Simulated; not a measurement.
# Structure of LiCr₄GaS₈

LiCr₄GaS₈, cubic, space group F4̄3m (No. 216), a = 9.804 Å. Cell and atoms were relaxed with LDA.

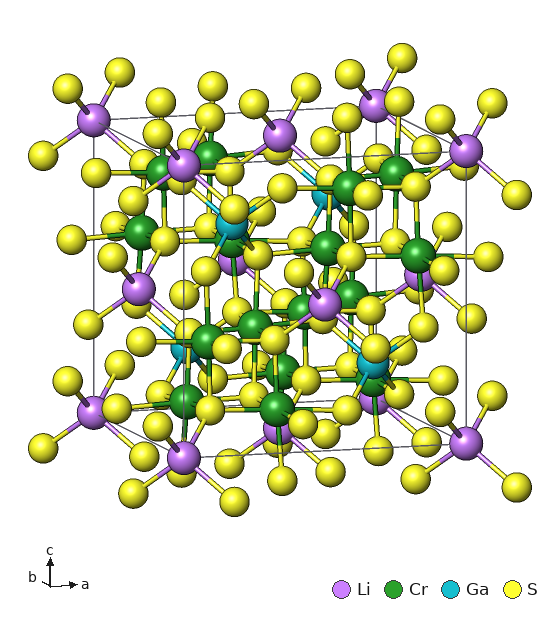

The frame is the conventional cell. Atoms beyond the cell are drawn where they complete the neighbours of those inside.

Each Li has four S neighbours, 2.30 Å away, at the corners of a regular tetrahedron. Each Cr has six S neighbours, 2.31–2.40 Å away, at the corners of an octahedron. Around each Ga lie four S, at the corners of a regular tetrahedron, 2.30 Å away. No two LiS₄ tetrahedra have an atom in common. The CrS₆ octahedra share edges with one another. Taken together, the bonds run through the whole crystal in three dimensions.

The conventional cell holds 4 formula units in 942.2 Å³, which makes a density of 3.81 g/cm³.

Measured cost: 3.5 min on 4 threads of Intel Xeon 6975P-C (Granite Rapids), shared host (cell relaxation, LDA, spin-polarised, LiCr4GaS8, 14 atoms, k-mesh 6×6×6, cutoff 1278.9 eV).
